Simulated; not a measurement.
# Molecular dynamics of CH$_{6}$GeSe (part 1 of 3)

The run: molecular dynamics of CH$_{6}$GeSe, SMILES C[Se][GeH3]. Method and program: RKS revPBE/6-31G*.

The geometry comes from this level: PBE0-D4/def2-TZVP. Figures and captions count atoms from 1; the log counts them from 0 in places.

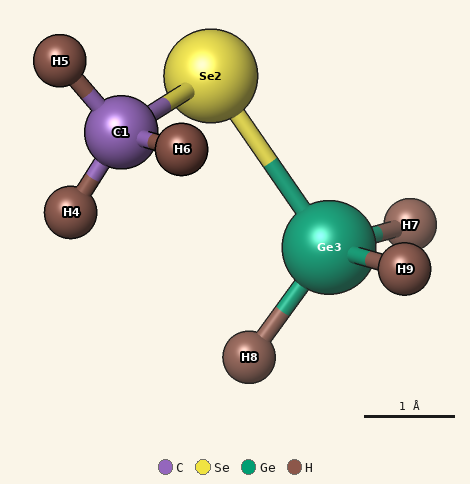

**Figure 1.** The starting structure (ball-and-stick view, seen at a tilt; atoms are numbered from 1 in the order of the input). Sticks mark near contacts. Bond lengths as drawn: C–H 1.09 Å, C–Se 1.96 Å, Ge–H 1.53 to 1.54 Å and Ge–Se 2.34 Å.

### Input
```yaml
crystal:
  periodic: [false, false, false]
  atoms:
    - {symbol: C, position_ang: [-0.817874, 1.064082, -0.912070]}
    - {symbol: Se, position_ang: [1.065711, 0.539330, -0.853234]}
    - {symbol: Ge, position_ang: [0.854568, -1.039395, 0.866999]}
    - {symbol: H, position_ang: [-1.442545, 0.211006, -1.170371]}
    - {symbol: H, position_ang: [-0.900581, 1.822065, -1.689389]}
    - {symbol: H, position_ang: [-1.124474, 1.489000, 0.041929]}
    - {symbol: H, position_ang: [2.253633, -1.620141, 1.107820]}
    - {symbol: H, position_ang: [-0.125084, -2.149855, 0.447446]}
    - {symbol: H, position_ang: [0.325046, -0.362391, 2.143770]}
basis:
  gaussian: {orbitals: "6-31G*"}
hamiltonian: {xc: {name: revPBE}}
md: {timestep: 1 fs, n_steps: 50, ensemble: nve, temperature: 1500, initial_velocities: maxwell_boltzmann, seed: 687}
```

Command:
```bash
dft run in.yaml --threads 4 --pin off --events-out ev --progress --plain --max-ram 10444MiB
```

### Log
```
Functional definition: revPBE
  name "revPBE"
  cite "Zhang & Yang, Phys. Rev. Lett. 80, 890 (1998) doi:10.1103/PhysRevLett.80.890"
  cite "Perdew, Burke & Ernzerhof, Phys. Rev. Lett. 77, 3865 (1996) doi:10.1103/PhysRevLett.77.3865"
  parameter kappa = 1.245
  parameter beta = 0.06672455060314922
  exchange = pbe_x(kappa = kappa, mu = beta*pi^2/3)
  correlation = pbe_c(beta = beta)
1170 factors; their error is unknown
mean field evaluation 1: about -122973.2994 eV, gradient 4.4e1 eV
mean field evaluation 2: about -122967.0180 eV, gradient 6.3e1 eV
mean field evaluation 4: about -122977.5193 eV, gradient 2.3e0 eV
mean field evaluation 8: about -122977.5336 eV, gradient 4.5e-2 eV
mean field evaluation 16: about -122977.4730 eV, gradient 5.8e-5 eV
mean field -122977.47298293 eV, -4519.3387749977 hartree, gradient 5.8e-5 eV, S^2 0.000000; 0 other end points of the search recorded, 0 dependent functions left out
the calculation of the forces begins
reference -122977.47302720 eV, -4519.3387766245 hartree; 39, 39 occupied and 58, 58 virtual orbitals, 1170 factors
md step     0: t =     0.00 fs  T =  1500.0 K  F+E_penalty+E_count = -122977.47298293 eV  E_kin = 1.357230 eV  conserved = -122976.11575294 eV  (26 SCF iters)
these checks for a lower state are left out or cut short: starts, cluster_reference, orbital_swaps, neighbouring_geometries, increment
1170 factors; their error is unknown
mean field -122977.24739195 eV, -4519.3304846819 hartree, gradient 1.3e-5 eV, S^2 0.000000; 0 other end points of the search recorded, 0 dependent functions left out
the calculation of the forces begins
reference -122977.24743649 eV, -4519.3304863190 hartree; 39, 39 occupied and 58, 58 virtual orbitals, 1170 factors
md step     1: t =     1.00 fs  T =  1263.9 K  F+E_penalty+E_count = -122977.24739195 eV  E_kin = 1.143564 eV  conserved = -122976.10382844 eV  (28 SCF iters)
[... from here on the SCF iterations and repeated set-up lines of each step are left out, up to the last step ...]
md step     2: t =     2.00 fs  T =   922.7 K  F+E_penalty+E_count = -122976.91318214 eV  E_kin = 0.834885 eV  conserved = -122976.07829744 eV  (29 SCF iters)
md step     3: t =     3.00 fs  T =   817.9 K  F+E_penalty+E_count = -122976.82250121 eV  E_kin = 0.740050 eV  conserved = -122976.08245151 eV  (28 SCF iters)
md step     4: t =     4.00 fs  T =   923.4 K  F+E_penalty+E_count = -122976.93482321 eV  E_kin = 0.835513 eV  conserved = -122976.09931063 eV  (29 SCF iters)
md step     5: t =     5.00 fs  T =   990.4 K  F+E_penalty+E_count = -122976.99962249 eV  E_kin = 0.896089 eV  conserved = -122976.10353342 eV  (29 SCF iters)
md step     6: t =     6.00 fs  T =   915.4 K  F+E_penalty+E_count = -122976.92662259 eV  E_kin = 0.828297 eV  conserved = -122976.09832532 eV  (29 SCF iters)
md step     7: t =     7.00 fs  T =   756.9 K  F+E_penalty+E_count = -122976.77595314 eV  E_kin = 0.684838 eV  conserved = -122976.09111542 eV  (29 SCF iters)
md step     8: t =     8.00 fs  T =   619.0 K  F+E_penalty+E_count = -122976.64703175 eV  E_kin = 0.560110 eV  conserved = -122976.08692155 eV  (29 SCF iters)
md step     9: t =     9.00 fs  T =   563.1 K  F+E_penalty+E_count = -122976.59756891 eV  E_kin = 0.509506 eV  conserved = -122976.08806279 eV  (29 SCF iters)
md step    10: t =    10.00 fs  T =   565.6 K  F+E_penalty+E_count = -122976.60606273 eV  E_kin = 0.511771 eV  conserved = -122976.09429179 eV  (29 SCF iters)
md step    11: t =    11.00 fs  T =   534.1 K  F+E_penalty+E_count = -122976.58279557 eV  E_kin = 0.483288 eV  conserved = -122976.09950778 eV  (29 SCF iters)
md step    12: t =    12.00 fs  T =   427.6 K  F+E_penalty+E_count = -122976.47658515 eV  E_kin = 0.386914 eV  conserved = -122976.08967093 eV  (29 SCF iters)
md step    13: t =    13.00 fs  T =   416.4 K  F+E_penalty+E_count = -122976.45186922 eV  E_kin = 0.376754 eV  conserved = -122976.07511563 eV  (29 SCF iters)
md step    14: t =    14.00 fs  T =   668.1 K  F+E_penalty+E_count = -122976.69477726 eV  E_kin = 0.604510 eV  conserved = -122976.09026691 eV  (29 SCF iters)
md step    15: t =    15.00 fs  T =   993.6 K  F+E_penalty+E_count = -122977.00481359 eV  E_kin = 0.899049 eV  conserved = -122976.10576479 eV  (28 SCF iters)
md step    16: t =    16.00 fs  T =  1144.4 K  F+E_penalty+E_count = -122977.14021461 eV  E_kin = 1.035450 eV  conserved = -122976.10476441 eV  (29 SCF iters)
md step    17: t =    17.00 fs  T =  1096.4 K  F+E_penalty+E_count = -122977.09131678 eV  E_kin = 0.992088 eV  conserved = -122976.09922833 eV  (28 SCF iters)
md step    18: t =    18.00 fs  T =   943.1 K  F+E_penalty+E_count = -122976.94633223 eV  E_kin = 0.853303 eV  conserved = -122976.09302938 eV  (47 SCF iters)
md step    19: t =    19.00 fs  T =   806.3 K  F+E_penalty+E_count = -122976.81509982 eV  E_kin = 0.729600 eV  conserved = -122976.08549975 eV  (30 SCF iters)
md step    20: t =    20.00 fs  T =   810.8 K  F+E_penalty+E_count = -122976.81617364 eV  E_kin = 0.733643 eV  conserved = -122976.08253015 eV  (29 SCF iters)
md step    21: t =    21.00 fs  T =   985.2 K  F+E_penalty+E_count = -122976.98451620 eV  E_kin = 0.891423 eV  conserved = -122976.09309337 eV  (29 SCF iters)
md step    22: t =    22.00 fs  T =  1165.0 K  F+E_penalty+E_count = -122977.16304257 eV  E_kin = 1.054095 eV  conserved = -122976.10894781 eV  (29 SCF iters)
md step    23: t =    23.00 fs  T =  1137.4 K  F+E_penalty+E_count = -122977.13571452 eV  E_kin = 1.029107 eV  conserved = -122976.10660772 eV  (29 SCF iters)
md step    24: t =    24.00 fs  T =   945.6 K  F+E_penalty+E_count = -122976.94371785 eV  E_kin = 0.855625 eV  conserved = -122976.08809300 eV  (28 SCF iters)
md step    25: t =    25.00 fs  T =   808.4 K  F+E_penalty+E_count = -122976.82220144 eV  E_kin = 0.731435 eV  conserved = -122976.09076646 eV  (29 SCF iters)
md step    26: t =    26.00 fs  T =   713.0 K  F+E_penalty+E_count = -122976.74502790 eV  E_kin = 0.645144 eV  conserved = -122976.09988357 eV  (29 SCF iters)
md step    27: t =    27.00 fs  T =   536.0 K  F+E_penalty+E_count = -122976.57993389 eV  E_kin = 0.484996 eV  conserved = -122976.09493749 eV  (29 SCF iters)
md step    28: t =    28.00 fs  T =   322.2 K  F+E_penalty+E_count = -122976.37765821 eV  E_kin = 0.291558 eV  conserved = -122976.08609993 eV  (29 SCF iters)
md step    29: t =    29.00 fs  T =   203.9 K  F+E_penalty+E_count = -122976.26542969 eV  E_kin = 0.184474 eV  conserved = -122976.08095611 eV  (31 SCF iters)
md step    30: t =    30.00 fs  T =   268.0 K  F+E_penalty+E_count = -122976.32369092 eV  E_kin = 0.242491 eV  conserved = -122976.08119983 eV  (29 SCF iters)
md step    31: t =    31.00 fs  T =   509.5 K  F+E_penalty+E_count = -122976.54834599 eV  E_kin = 0.461014 eV  conserved = -122976.08733176 eV  (29 SCF iters)
md step    32: t =    32.00 fs  T =   821.6 K  F+E_penalty+E_count = -122976.84236319 eV  E_kin = 0.743429 eV  conserved = -122976.09893418 eV  (29 SCF iters)
md step    33: t =    33.00 fs  T =  1021.8 K  F+E_penalty+E_count = -122977.03405289 eV  E_kin = 0.924522 eV  conserved = -122976.10953107 eV  (29 SCF iters)
md step    34: t =    34.00 fs  T =   983.8 K  F+E_penalty+E_count = -122976.99348584 eV  E_kin = 0.890124 eV  conserved = -122976.10336184 eV  (29 SCF iters)
md step    35: t =    35.00 fs  T =   831.6 K  F+E_penalty+E_count = -122976.83900786 eV  E_kin = 0.752491 eV  conserved = -122976.08651669 eV  (29 SCF iters)
md step    36: t =    36.00 fs  T =   798.1 K  F+E_penalty+E_count = -122976.81082898 eV  E_kin = 0.722145 eV  conserved = -122976.08868361 eV  (28 SCF iters)
md step    37: t =    37.00 fs  T =   895.2 K  F+E_penalty+E_count = -122976.90396311 eV  E_kin = 0.809966 eV  conserved = -122976.09399677 eV  (28 SCF iters)
md step    38: t =    38.00 fs  T =  1024.9 K  F+E_penalty+E_count = -122977.02468487 eV  E_kin = 0.927338 eV  conserved = -122976.09734662 eV  (28 SCF iters)
md step    39: t =    39.00 fs  T =  1110.5 K  F+E_penalty+E_count = -122977.10501707 eV  E_kin = 1.004843 eV  conserved = -122976.10017451 eV  (29 SCF iters)
md step    40: t =    40.00 fs  T =  1105.6 K  F+E_penalty+E_count = -122977.09798547 eV  E_kin = 1.000340 eV  conserved = -122976.09764531 eV  (29 SCF iters)
md step    41: t =    41.00 fs  T =  1034.9 K  F+E_penalty+E_count = -122977.02927483 eV  E_kin = 0.936388 eV  conserved = -122976.09288662 eV  (29 SCF iters)
md step    42: t =    42.00 fs  T =   957.1 K  F+E_penalty+E_count = -122976.95756196 eV  E_kin = 0.866039 eV  conserved = -122976.09152295 eV  (29 SCF iters)
md step    43: t =    43.00 fs  T =   883.5 K  F+E_penalty+E_count = -122976.89497196 eV  E_kin = 0.799406 eV  conserved = -122976.09556641 eV  (29 SCF iters)
md step    44: t =    44.00 fs  T =   754.5 K  F+E_penalty+E_count = -122976.78247963 eV  E_kin = 0.682663 eV  conserved = -122976.09981643 eV  (27 SCF iters)
md step    45: t =    45.00 fs  T =   538.7 K  F+E_penalty+E_count = -122976.57874369 eV  E_kin = 0.487387 eV  conserved = -122976.09135711 eV  (29 SCF iters)
md step    46: t =    46.00 fs  T =   384.2 K  F+E_penalty+E_count = -122976.42488728 eV  E_kin = 0.347590 eV  conserved = -122976.07729719 eV  (29 SCF iters)
md step    47: t =    47.00 fs  T =   464.1 K  F+E_penalty+E_count = -122976.50658259 eV  E_kin = 0.419917 eV  conserved = -122976.08666566 eV  (29 SCF iters)
md step    48: t =    48.00 fs  T =   665.0 K  F+E_penalty+E_count = -122976.70195426 eV  E_kin = 0.601707 eV  conserved = -122976.10024757 eV  (28 SCF iters)
md step    49: t =    49.00 fs  T =   776.7 K  F+E_penalty+E_count = -122976.80422936 eV  E_kin = 0.702757 eV  conserved = -122976.10147284 eV  (29 SCF iters)
these checks for a lower state are left out or cut short: starts, cluster_reference, orbital_swaps, neighbouring_geometries, increment
1170 factors; their error is unknown
mean field -122976.77388179 eV, -4519.3130835047 hartree, gradient 1.9e-5 eV, S^2 0.000000; 0 other end points of the search recorded, 0 dependent functions left out
the calculation of the forces begins
reference -122976.77392710 eV, -4519.3130851696 hartree; 39, 39 occupied and 58, 58 virtual orbitals, 1170 factors
1170 factors; their error is unknown
mean field -122976.77388179 eV, -4519.3130835047 hartree, gradient 1.9e-5 eV, S^2 0.000000; 1 other end points of the search recorded, 0 dependent functions left out
the calculation of the forces begins
reference -122976.77392710 eV, -4519.3130851696 hartree; 39, 39 occupied and 58, 58 virtual orbitals, 1170 factors
md step    50: t =    50.00 fs  T =   747.1 K  F+E_penalty+E_count = -122976.77388179 eV  E_kin = 0.675973 eV  conserved = -122976.09790885 eV  (28 SCF iters)
```

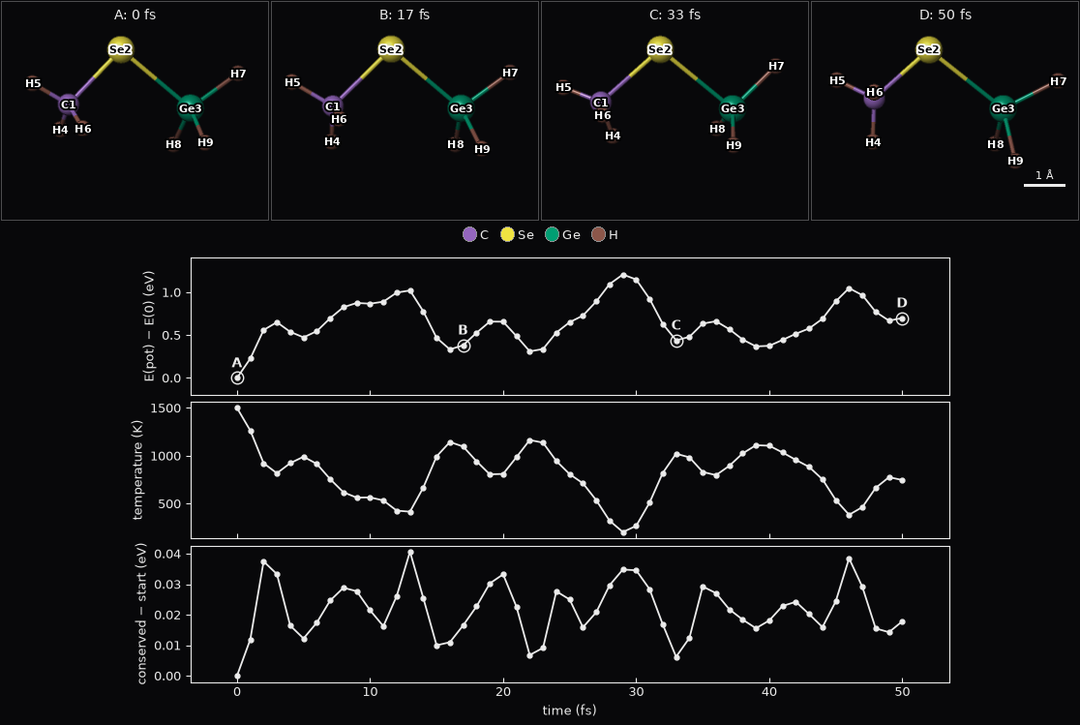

**Figure 2.** Frames of the molecular dynamics (ball-and-stick, seen at a tilt) above the curves, on which the letters mark them. The trajectory kept here has 51 frames over 50 fs. The temperature starts at 1500 K, ranges from 204 to 1500 K and averages 737 K over the second half. The potential energy ends 0.699 eV above its first value. The conserved quantity stays within 0.041 eV. After an unweighted best fit of the last frame on the first, the root-mean-square displacement is 0.55 Å.

```
Total energy: -122976.77392710 eV, -4519.3130851696 hartree
Atom 0 at    -0.766960     1.197320    -1.023382 Å, force    -1.511247     1.047995    -2.194777 eV/Å
Atom 1 at     1.028233     0.576404    -0.872275 Å, force     1.491495    -1.714667     0.949800 eV/Å
Atom 2 at     0.886391    -1.103514     0.904823 Å, force    -1.070732     0.475616     1.235172 eV/Å
Atom 3 at    -1.678742     0.690320    -0.632823 Å, force     0.786375    -0.256079     0.212961 eV/Å
Atom 4 at    -0.910908     1.204705    -2.203844 Å, force     0.015817     0.540644     2.180508 eV/Å
Atom 5 at    -0.664519     2.204573    -0.564386 Å, force    -0.775028    -0.136354    -0.584218 eV/Å
Atom 6 at     2.244105    -1.433548     1.565098 Å, force     0.310337    -0.006673    -0.306737 eV/Å
Atom 7 at     0.076843    -2.374300     0.579007 Å, force     0.148766    -0.383193    -0.622542 eV/Å
Atom 8 at    -0.044200    -0.774246     2.230952 Å, force     0.604218     0.432711    -0.870166 eV/Å
Dipole moment:    -0.246039     0.078683    -0.062801 e Å
```

### Trajectory as extended XYZ (Å, eV, eV/Å), 48 of the 51 frames kept, from step=0 to step=50
```
9
Properties=species:S:1:pos:R:3:forces:R:3 step=0 time_fs=0.0 energy=-122977.47298 temperature=1500.0
C    -0.8179    1.0641   -0.9121   -0.1753   0.0261   0.0186
Se    1.0657    0.5393   -0.8532    0.6867   0.1603  -0.3495
Ge    0.8546   -1.0394    0.8670   -0.0017  -0.0887   0.0940
H    -1.4425    0.2110   -1.1704   -0.2697  -0.2759  -0.1001
H    -0.9006    1.8221   -1.6894   -0.0571   0.2813  -0.2816
H    -1.1245    1.4890    0.0419   -0.1585   0.1707   0.3235
H     2.2536   -1.6201    1.1078    0.2776  -0.1304   0.0639
H    -0.1251   -2.1499    0.4474   -0.1961  -0.2513  -0.0548
H     0.3250   -0.3624    2.1438   -0.1059   0.1079   0.2861
9
Properties=species:S:1:pos:R:3:forces:R:3 step=1 time_fs=1.0 energy=-122977.24739 temperature=1263.9
C    -0.8296    1.0697   -0.9177    0.5836  -1.4717   1.4322
Se    1.0669    0.5397   -0.8531    0.4639   0.0363  -0.3485
Ge    0.8544   -1.0399    0.8668    0.8388  -0.0690  -0.6143
H    -1.4800    0.2495   -1.1610   -0.4477  -0.8050  -0.1177
H    -0.8814    1.7607   -1.6775   -0.2185   2.1075  -2.0127
H    -1.0876    1.4972    0.0323   -0.3947   0.4718   0.6956
H     2.2480   -1.6026    1.1360    0.4074  -0.1837   0.0080
H    -0.0998   -2.1308    0.5088   -0.6891  -0.8896  -0.4124
H     0.3419   -0.4444    2.1106   -0.5437   0.8032   1.3697
9
Properties=species:S:1:pos:R:3:forces:R:3 step=2 time_fs=2.0 energy=-122976.91318 temperature=922.7
C    -0.8410    1.0742   -0.9223    0.9107  -2.4019   2.4622
Se    1.0682    0.5401   -0.8530    0.2575  -0.0936  -0.3293
Ge    0.8544   -1.0404    0.8666    1.6659  -0.0384  -1.3658
H    -1.5217    0.2804   -1.1528   -0.4591  -1.0303  -0.0595
H    -0.8644    1.7194   -1.6848   -0.2445   3.1909  -3.1361
H    -1.0545    1.5100    0.0293   -0.5238   0.6484   0.7550
H     2.2463   -1.5868    1.1643    0.4696  -0.2098  -0.0558
H    -0.0811   -2.1202    0.5662   -1.1106  -1.4631  -0.7062
H     0.3535   -0.5187    2.0906   -0.9658   1.3977   2.4354
9
Properties=species:S:1:pos:R:3:forces:R:3 step=3 time_fs=3.0 energy=-122976.82250 temperature=817.9
C    -0.8515    1.0768   -0.9248    0.8350  -1.8160   1.8706
Se    1.0696    0.5405   -0.8529    0.0658  -0.2186  -0.2947
Ge    0.8545   -1.0410    0.8661    2.0971  -0.0050  -1.6815
H    -1.5678    0.3013   -1.1452   -0.2260  -0.9010   0.0577
H    -0.8496    1.7087   -1.7222   -0.2176   2.5784  -2.3596
H    -1.0264    1.5290    0.0336   -0.5665   0.6456   0.4623
H     2.2490   -1.5730    1.1920    0.4507  -0.2055  -0.1257
H    -0.0730   -2.1236    0.6169   -1.2792  -1.7427  -0.8717
H     0.3558   -0.5797    2.0939   -1.1594   1.6649   2.9426
```

Timing: a run of the calculation behind this (9 atoms in its input) took 49 s of wall time on 4 threads of Arm Neoverse V1. The host was shared, so the time is rough. The program was a development build.
